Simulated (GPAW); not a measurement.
## O K ELNES/XANES of ZrPbO3 (Pm-3m) from DFT

Aim: the near-edge shape at the O K edge of ZrPbO3 (Pm-3m), and what the core hole does to it.

Calculated with GPAW 26.7.0; X-ray absorption from dipole matrix elements to empty bands, plane-wave PAW LDA, without spin-orbit coupling.

## 1. Set-up

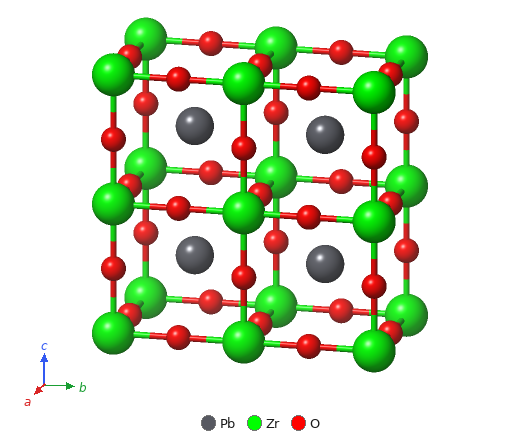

The cell as given, slightly off an axis (lead dark grey, zirconium green, oxygen red). 1×2×2 cells are drawn. Some periodic images of atoms are drawn too.

Coordinates:

```
Pb Zr O
1.0
     4.20893    0.00000    0.00000
     0.00000    4.20893    0.00000
     0.00000    0.00000    4.20893
Pb Zr O
1 1 3
Direct
  0.50000 0.50000 0.50000
  0.00000 0.00000 0.00000
  0.00000 0.50000 0.00000
  0.00000 0.00000 0.50000
  0.50000 0.00000 0.00000
```

## 2. The field without a hole

The ground state comes first: it tells whether the system has a gap, which decides how the excited electron is treated.

Input file scf.py:

```python
import numpy as np
from ase import Atoms
from ase.parallel import parprint, paropen
from gpaw import GPAW, PW, FermiDirac, Mixer, MixerDif, setup_paths
from gpaw.test import gen
setup_paths.insert(0, '.')
gen('O', name='nch1s', xcname='LDA', corehole=(1, 0, 0), write_xml=True)
from gpaw.mpi import world
world.barrier()

atoms = Atoms('PbZrO3',
    cell=[[4.208933, 0, 0],
     [0, 4.208933, 0],
     [0, 0, 4.208933]],
    scaled_positions=[[0.5, 0.5, 0.5],
     [0, 0, 0],
     [0, 0.5, 0],
     [0, 0, 0.5],
     [0.5, 0, 0]],
    pbc=True)
atoms.calc = calc = GPAW(legacy_gpaw=True, mode=PW(500), xc='LDA', setups={2: 'nch1s'},
    kpts={'size': (6, 6, 6), 'gamma': True}, occupations=FermiDirac(0.05),
    charge=0, mixer=Mixer(0.1, 5, 50), maxiter=150,
    convergence={'density': 0.0001}, txt='scf.txt')
energy = atoms.get_potential_energy() + calc.get_reference_energy()
ef = calc.get_fermi_level()
out = dict(energy=energy, fermi=ef, forces=atoms.get_forces().tolist())
parprint(f'all-electron energy {energy:.4f} eV, Fermi level {ef:.4f} eV')
ev = np.array([[calc.get_eigenvalues(k, s) for k in range(len(calc.get_ibz_k_points()))] for s in range(calc.get_number_of_spins())])
out['homo'], out['lumo'], out['counts'] = ev[ev < ef].max(), ev[ev > ef].min(), sorted(set((ev < ef).sum((0, 2)).tolist()))
out['filled'] = (ev[:, 0] < ef).sum(1).tolist()
import json
with paropen('out.json', 'w') as f:
    json.dump(out, f)
```

Started as:

```console
> OMP_NUM_THREADS=1 mpirun -n 4 gpaw python scf.py
```

Numbers of over 12 decimals in the logs are rounded to 6 here.

What it wrote:

```text
Input parameters:
  convergence: {density: 0.0001}
  kpts: {gamma: True,
         size: (6, 6, 6)}
  maxiter: 150
  mixer: {backend: pulay,
          beta: 0.1,
          method: separate,
          nmaxold: 5,
          weight: 50}
  mode: {ecut: 500.0,
         name: pw}
  occupations: {fixmagmom: False,
                name: fermi-dirac,
                width: 0.05}
  setups: {2: nch1s}

Initialize ...

[... PAW data sets ...]

Reference energy: -670841.220531  # eV

Spin-paired calculation

[... convergence settings ...]
Symmetries present (total): 16
  [... symmetry matrices ...]

216 k-points: 6 x 6 x 6 Monkhorst-Pack grid + [1/12,1/12,1/12]
40 k-points in the irreducible part of the Brillouin zone
       k-points in crystal coordinates                weights
   0:     0.00000000    0.00000000    0.00000000          1/216
   1:     0.00000000    0.16666667    0.00000000          2/216
   2:     0.00000000    0.33333333    0.00000000          2/216
   3:     0.00000000    0.50000000    0.00000000          1/216
   4:     0.16666667    0.00000000    0.00000000          4/216
   5:     0.16666667    0.00000000    0.16666667          4/216
   6:     0.16666667    0.16666667    0.00000000          8/216
   7:     0.16666667    0.16666667    0.16666667          8/216
   8:     0.16666667    0.33333333    0.00000000          8/216
   9:     0.16666667    0.33333333    0.16666667          8/216
          ...
  39:     0.50000000    0.50000000    0.50000000          1/216

Wave functions: Plane wave expansion
  Cutoff energy: 500.000 eV
  Number of coefficients (min, max): 1863, 1924
  Pulay-stress correction: 0.000000 eV/Ang^3 (de/decut=0.000000)
  Using FFTW library
  Wavefunction extrapolation:
    Improved wavefunction reuse through dual PAW basis

Occupation numbers: Fermi-Dirac:
  width: 0.0500  # eV

Eigensolver
   Davidson(niter=2)

Densities:
  Coarse grid: 24*24*24 grid
  Fine grid: 48*48*48 grid
  Total Charge: 0.000000

Density mixing:
  Method: separate
  Backend: pulay
  Linear mixing parameter: 0.1
  old densities: 5
  Width of damping distribution: 1.1
  Damping of long wavelength oscillations: 50

[... Hamiltonian set-up ...]
Number of atoms: 5
Number of atomic orbitals: 34
Number of bands in calculation: 31
Number of valence electrons: 44
Bands to converge: occupied

... initialized

Initializing position-dependent things.

Density initialized from atomic densities
Creating initial wave functions:
  31 bands from LCAO basis set

Positions:
   0 Pb     2.104467    2.104467    2.104467    ( 0.0000,  0.0000,  0.0000)
   1 Zr     0.000000    0.000000    0.000000    ( 0.0000,  0.0000,  0.0000)
   2 O      0.000000    2.104467    0.000000    ( 0.0000,  0.0000,  0.0000)
   3 O      0.000000    0.000000    2.104467    ( 0.0000,  0.0000,  0.0000)
   4 O      2.104467    0.000000    0.000000    ( 0.0000,  0.0000,  0.0000)

Unit cell:
           periodic     x           y           z      points  spacing
  1. axis:    yes    4.208933    0.000000    0.000000    24     0.1754
  2. axis:    yes    0.000000    4.208933    0.000000    24     0.1754
  3. axis:    yes    0.000000    0.000000    4.208933    24     0.1754

  Lengths:   4.208933   4.208933   4.208933
  Angles:   90.000000  90.000000  90.000000

Effective grid spacing dv^(1/3) = 0.1754

iter:   1   -47.881817
iter:   2   -44.619175   -0.68  -0.92
iter:   3   -41.916419   -0.38  -1.04
iter:   4   -41.933601   -1.75  -1.38
iter:   5   -41.683750   -1.57  -1.46
iter:   6   -41.663503   -2.06  -2.20
iter:   7   -41.660919   -2.65  -2.19
iter:   8   -41.655983c  -3.06  -2.54
iter:   9   -41.654214c  -3.93  -2.69
iter:  10   -41.654201c  -5.05  -3.36
iter:  11   -41.654186c  -6.21  -3.83
iter:  12   -41.654185c  -7.02  -3.90
iter:  13   -41.654186c  -6.94  -3.99
iter:  14   -41.654184c  -7.80c -4.46c

Converged after 14 iterations.

Dipole moment: (-0.000000, -0.000000, -0.000000) |e|*Ang

Energy contributions relative to reference atoms: (reference = -670841.220531)

Kinetic:        +19.537017
Potential:      -26.362747
External:        +0.000000
XC:             -34.929495
Entropy (-ST):   -0.000000
Local:           +0.101040
SIC:             +0.000000
--------------------------
Free energy:    -41.654184
Extrapolated:   -41.654184

Showing only first 2 kpts
 Kpt  Band  Eigenvalues  Occupancy
  0    20      4.95579    2.00000
  0    21      4.95579    2.00000
  0    22      8.92488    0.00000
  0    23      8.92488    0.00000

  1    20      4.89742    2.00000
  1    21      4.89742    2.00000
  1    22      8.93648    0.00000
  1    23      9.41313    0.00000

Fermi level: 6.54174

Gap: 2.146 eV
Transition (v -> c):
  (s=0, k=31, n=21, [0.50, 0.17, 0.50]) -> (s=0, k=24, n=22, [0.50, 0.00, 0.00])
Direct/indirect transitions are different
Direct gap: 2.277 eV
Transition at: (s=0, k=3, n=21, [0.00, 0.50, 0.00])

Forces in eV/Ang:
  0 Pb    0.00000    0.00000    0.00000
  1 Zr    0.00000    0.00000    0.00000
  2 O     0.00000    0.00000    0.00000
  3 O     0.00000    0.00000    0.00000
  4 O     0.00000    0.00000    0.00000
Scalar-relativistic atomic LDA calculation for O (Oxygen, Z=8)
Core hole in 1s state (1s occupation: 2.0)
300 radial gridpoints.
|------------------------------------------------|
|------------------------------------------------|
[... the atom generator's iteration count ...]

Energy contributions:
-------------------------
Kinetic:      +74.266897
XC:            -7.772280
Potential:   -141.018865
-------------------------
Total:        -74.524248

state      eigenvalue         ekin         rmax
-----------------------------------------------
1s^2.0 :   -18.772897    28.821965        0.130
2s^2.0 :    -0.872866     3.204810        0.874
2p^4.0 :    -0.337925     2.553337        0.813
-----------------------------------------------
(units: Bohr and Hartree)

Generating PAW setup
Kinetic energy of the core from tauc = 57.689706
Cutoffs:
rc(s)=1.300
rc(p)=1.130
rc(d)=1.170
rc(vbar)=1.300
rc(comp)=1.260
rc(nct)=1.300

Kinetic energy of the core states: 57.643930
Charge: 0.0
Core electrons: 2.0
Valence electrons: 6.0
Pseudo-core charge: 0.000776
Shape function alpha=6.299
Pseudo-electron charge 5.666261
state    eigenvalue         norm
--------------------------------
2s(2) :    -0.872866     1.079797
*s    :     0.127134
2p(4) :    -0.337925     0.876472
*p    :     0.662075
*d    :     0.000000
--------------------------------

Diagonalizing with gridspacing h=0.050

state   all-electron     PAW
-------------------------------
2s:      -0.872866    -0.873954
2p:      -0.337925    -0.341740
*d:                    0.050276
*f:                    0.077289
-------------------------------
all-electron energy -670882.8747 eV, Fermi level 6.5417 eV
```

Run time: 12 s. Hardware: 4 MPI ranks of Arm Neoverse V2, shared host; peak memory 0.23 GiB.

The mesh shows a gap of 2.15 eV, so the hole is first treated in a charged cell, without the excited electron.

## 3. Spectrum without a core hole, O atom 3

This cheap baseline ignores the attraction of the hole: it shows the absorber's empty states as they are in the ground state. The data set with a hole of occupation 0 only carries the core orbital.

The absorber has 2 Zr at 2.10 Å (linear, site symmetry 4/mmm).

Input file xas.py:

```python
import numpy as np
from ase import Atoms
from ase.parallel import parprint, paropen
from gpaw import GPAW, PW, FermiDirac, Mixer, MixerDif, setup_paths
from gpaw.test import gen
setup_paths.insert(0, '.')
gen('O', name='nch1s', xcname='LDA', corehole=(1, 0, 0), write_xml=True)
from gpaw.mpi import world
world.barrier()

atoms = Atoms('PbZrO3',
    cell=[[4.208933, 0, 0],
     [0, 4.208933, 0],
     [0, 0, 4.208933]],
    scaled_positions=[[0.5, 0.5, 0.5],
     [0, 0, 0],
     [0, 0.5, 0],
     [0, 0, 0.5],
     [0.5, 0, 0]],
    pbc=True)
atoms.calc = calc = GPAW(legacy_gpaw=True, mode=PW(500), xc='LDA', setups={2: 'nch1s'},
    kpts={'size': (6, 6, 6), 'gamma': True}, occupations=FermiDirac(0.02),
    charge=0, mixer=Mixer(0.1, 5, 50), maxiter=150,
    convergence={'density': 0.0001}, txt='scf.txt')
energy = atoms.get_potential_energy() + calc.get_reference_energy()
ef = calc.get_fermi_level()
out = dict(energy=energy, fermi=ef, forces=atoms.get_forces().tolist())
parprint(f'all-electron energy {energy:.4f} eV, Fermi level {ef:.4f} eV')
ev = np.array([[calc.get_eigenvalues(k, s) for k in range(len(calc.get_ibz_k_points()))] for s in range(calc.get_number_of_spins())])
out['homo'], out['lumo'], out['counts'] = ev[ev < ef].max(), ev[ev > ef].min(), sorted(set((ev < ef).sum((0, 2)).tolist()))
out['filled'] = (ev[:, 0] < ef).sum(1).tolist()

from ase.units import Ha
from gpaw.xas import dipole_matrix_elements
nb = int(calc.get_number_of_electrons() / 2) + 53
top, nb = nb, nb + 8 + nb // 12
nscf = calc.fixed_density(kpts={'size': (4, 4, 4), 'gamma': True}, nbands=nb,
    convergence={'bands': top, 'eigenstates': 1e-5}, maxiter=60, txt='nscf.txt')
cell = atoms.cell.array
ops = [cell.T @ U.T @ np.linalg.inv(cell.T) for U in nscf.wfs.kd.symmetry.op_scc]
filled = [22]  # bands filled in the ground state, by spin
E = np.arange(-25, 34, 0.1)
fwhm = np.interp(E, [4, 25], [0.9, 3.5])
Y, X, zero, highest = 0, 0, 1e9, 1e9
for spin in range(nscf.get_number_of_spins()):
    wfs = nscf.wfs
    A = dipole_matrix_elements(wfs.setups[2])
    eps = np.zeros((wfs.kd.nibzkpts, nb))
    d = np.zeros((3, A.shape[1], wfs.kd.nibzkpts, nb), complex)
    for kpt in wfs.kpt_u:
        if kpt.s == spin and 2 in kpt.P_ani:
            eps[kpt.k] = kpt.eps_n * Ha
            d[:, :, kpt.k] = (kpt.weight * wfs.nspins / 2) ** 0.5 * np.inner(A, kpt.P_ani[2])
    world.sum(eps)
    world.sum(d)
    T = np.einsum('amkn,bmkn->abkn', d, d.conj()).real
    T = sum(np.einsum('ai,ijkn,bj->abkn', R, T, R) for R in ops) / len(ops)
    empty = np.ones_like(eps, bool) & (np.arange(nb) >= filled[spin])
    zero, highest = min(zero, eps[empty].min()), min(highest, eps[:, top - 1].min())
    lines = [(eps, T, empty)] if spin == 0 else lines + [(eps, T, empty)]
for eps, T, empty in lines:
    f = np.einsum('aakn->akn', T).reshape(3, -1)
    x = eps.ravel() - zero
    w = np.interp(x, E, fwhm) / 2.35482
    g = np.exp(-0.5 * ((E[:, None] - x) / w) ** 2) / (w * (2 * np.pi) ** 0.5)
    Y = Y + (f * empty.ravel()) @ g.T
    X = X + (f * ~empty.ravel()) @ g.T
out.update(E=E.round(2).tolist(), xas=Y.tolist(), xes=X.tolist(), zero=zero, valid=highest - zero, nk=len(eps), nb=nb)
for i in range(0, len(E), 10):
    parprint(f'{E[i]:7.2f}', *(f'{v:10.3e}' for v in Y[:, i]))
import json
with paropen('out.json', 'w') as f:
    json.dump(out, f)
```

Started as:

```console
> OMP_NUM_THREADS=1 mpirun -n 4 gpaw python xas.py
```

What it wrote:

```text
Input parameters:
  convergence: {density: 0.0001}
  kpts: {gamma: True,
         size: (6, 6, 6)}
  maxiter: 150
  mixer: {backend: pulay,
          beta: 0.1,
          method: separate,
          nmaxold: 5,
          weight: 50}
  mode: {ecut: 500.0,
         name: pw}
  occupations: {fixmagmom: False,
                name: fermi-dirac,
                width: 0.02}
  setups: {2: nch1s}

Initialize ...

[...]
*p    :     0.662075
*d    :     0.000000
--------------------------------

Diagonalizing with gridspacing h=0.050

state   all-electron     PAW
-------------------------------
2s:      -0.872866    -0.873954
2p:      -0.337925    -0.341740
*d:                    0.050276
*f:                    0.077289
-------------------------------
all-electron energy -670882.8747 eV, Fermi level 5.9125 eV
[...]
32.00  7.639e-05  1.379e-04  7.639e-05
  33.00  7.040e-05  1.266e-04  7.040e-05
[key lines of the parts left out:]
Converged after 14 iterations.
Dipole moment: (-0.000000, -0.000000, -0.000000) |e|*Ang
Free energy:    -41.654184
Fermi level: 5.91251
```

It took 22 s on 4 MPI ranks; peak memory 0.28 GiB; 89 s of CPU time.

The O K spectrum, O atom 3, no core hole (energy from the lowest empty level; intensity scaled to a mean of 1 over the first 20 eV):

```tsv
E (eV)	intensity
-2.0	0.00
-0.5	0.00
1.0	0.47
2.5	2.61
4.0	1.64
5.5	0.14
7.0	0.59
8.5	0.98
10.0	1.58
11.5	1.42
13.0	0.69
14.5	0.64
16.0	1.09
17.5	1.09
19.0	0.58
20.5	0.34
22.0	0.35
23.5	0.42
25.0	0.46
26.5	0.51
28.0	0.66
29.5	0.89
31.0	1.06
```

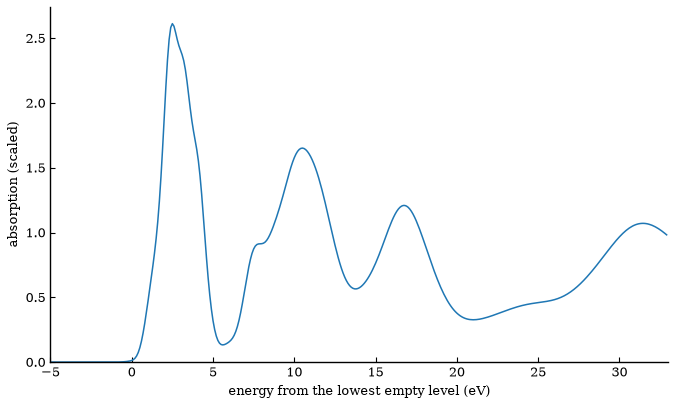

The O K edge, O atom 3, no core hole: main maxima at 2.5, 10.5 and 16.8 eV.

Main maxima below 24 eV (height): 2.5 eV (2.61), 10.5 eV (1.65) and 16.8 eV (1.21). A K edge sees empty p states; the first features are O p mixed into the empty d states of the Zr neighbours, and the broad ones above probably into the cations' higher empty bands.

The same matrix elements for filled bands give the O K emission of O atom 3 (ground-state approximation; energy from the lowest empty level, largest value 1):

```tsv
E (eV)	emission
-24.0	0.00
-22.5	0.00
-21.0	0.00
-19.5	0.00
-18.0	0.00
-16.5	0.00
-15.0	0.00
-13.5	0.00
-12.0	0.00
-10.5	0.00
-9.0	0.02
-7.5	0.00
-6.0	0.28
-4.5	0.75
-3.0	0.92
-1.5	0.03
0.0	0.00
1.5	0.00
3.0	0.00
```

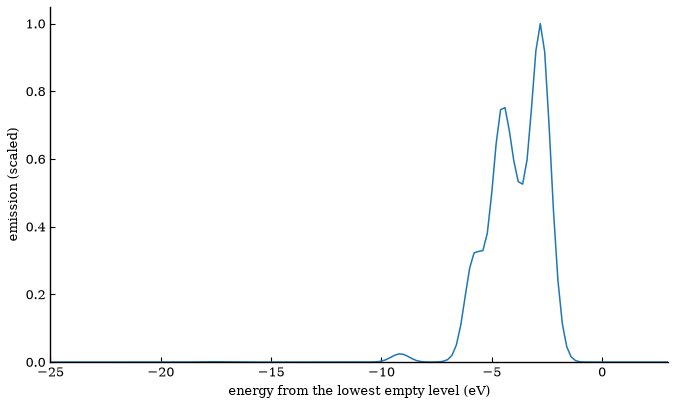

X-ray emission from the filled bands.

Emission maxima: -4.4 eV (0.75) and -2.8 eV (1.00).

## 4. Supercell without a hole, the energy reference

The photon energy needs a difference of total energies, so the cell and mesh of the coming hole run are first run without a hole.

Changes to scf.py since step 2:

```diff
@@ -10,14 +10,29 @@
 
-atoms = Atoms('PbZrO3',
-    cell=[[4.208933, 0, 0],
-     [0, 4.208933, 0],
-     [0, 0, 4.208933]],
-    scaled_positions=[[0.5, 0.5, 0.5],
+atoms = Atoms('Pb4Zr4O12',
+    cell=[[4.208933, 4.208933, 4.208933],
+     [-4.208933, 4.208933, -4.208933],
+     [-4.208933, -4.208933, 4.208933]],
+    scaled_positions=[[0.5, 0, 0],
+     [0.5, 0.5, 0.5],
+     [0, 0, 0.5],
+     [0, 0.5, 0],
      [0, 0, 0],
-     [0, 0.5, 0],
-     [0, 0, 0.5],
-     [0.5, 0, 0]],
+     [0, 0.5, 0.5],
+     [0.5, 0, 0.5],
+     [0.5, 0.5, 0],
+     [0.25, 0.25, 0],
+     [0.25, 0.75, 0.5],
+     [0.75, 0.25, 0.5],
+     [0.75, 0.75, 0],
+     [0.25, 0, 0.25],
+     [0.25, 0.5, 0.75],
+     [0.75, 0, 0.75],
+     [0.75, 0.5, 0.25],
+     [0, 0.75, 0.75],
+     [0, 0.25, 0.25],
+     [0.5, 0.75, 0.25],
+     [0.5, 0.25, 0.75]],
     pbc=True)
-atoms.calc = calc = GPAW(legacy_gpaw=True, mode=PW(500), xc='LDA', setups={2: 'nch1s'},
-    kpts={'size': (6, 6, 6), 'gamma': True}, occupations=FermiDirac(0.05),
+atoms.calc = calc = GPAW(legacy_gpaw=True, mode=PW(500), xc='LDA', setups={8: 'nch1s'},
+    kpts={'size': (3, 3, 3), 'gamma': True}, occupations=FermiDirac(0.02),
     charge=0, mixer=Mixer(0.1, 5, 50), maxiter=150,
```

Started as:

```console
> OMP_NUM_THREADS=1 mpirun -n 4 gpaw python scf.py
```

What it wrote:

```text
Input parameters:
  convergence: {density: 0.0001}
  kpts: {gamma: True,
         size: (3, 3, 3)}
  maxiter: 150
  mixer: {backend: pulay,
          beta: 0.1,
          method: separate,
          nmaxold: 5,
          weight: 50}
  mode: {ecut: 500.0,
         name: pw}
  occupations: {fixmagmom: False,
                name: fermi-dirac,
                width: 0.02}
  setups: {8: nch1s}

Initialize ...

[...]
2s(2) :    -0.872866     1.079797
*s    :     0.127134
2p(4) :    -0.337925     0.876472
*p    :     0.662075
*d    :     0.000000
--------------------------------

Diagonalizing with gridspacing h=0.050

state   all-electron     PAW
-------------------------------
2s:      -0.872866    -0.873954
2p:      -0.337925    -0.341740
*d:                    0.050276
*f:                    0.077289
-------------------------------
all-electron energy -2683531.5032 eV, Fermi level 5.9455 eV
[key lines of the parts left out:]
Converged after 20 iterations.
Dipole moment: (0.000000, 0.000004, 0.000000) |e|*Ang
Free energy:   -166.621057
Fermi level: 5.94548
```

Elapsed: 55 s, on 4 MPI ranks; peak memory 0.34 GiB; 3.7 min of CPU time.

Reference energy: -2683531.503 eV with the cores included.

(Continued in part 2 of 3.)

[Banner, clock and machine lines of the logs are left out without a mark of their own.]

[Logs are printed without paths, hosts, clocks, repeated set-up lines and the standing remarks that a program may print on its own settings, such as how far it seeks lower states.]

[Hosts, paths, dates, database ids (printed as entryN), source tags and the programs' standing remarks are cut or masked in the printed files.]

[Lists of maxima count a maximum above −3 eV only where it reaches 4 % of the highest in the window and stands out from its surroundings by 2 % of it (1.5 % where it reaches 55 %); shoulders and weaker maxima are passed over, and of the rest the first, up to two pre-edge ones and the few strongest are named.]
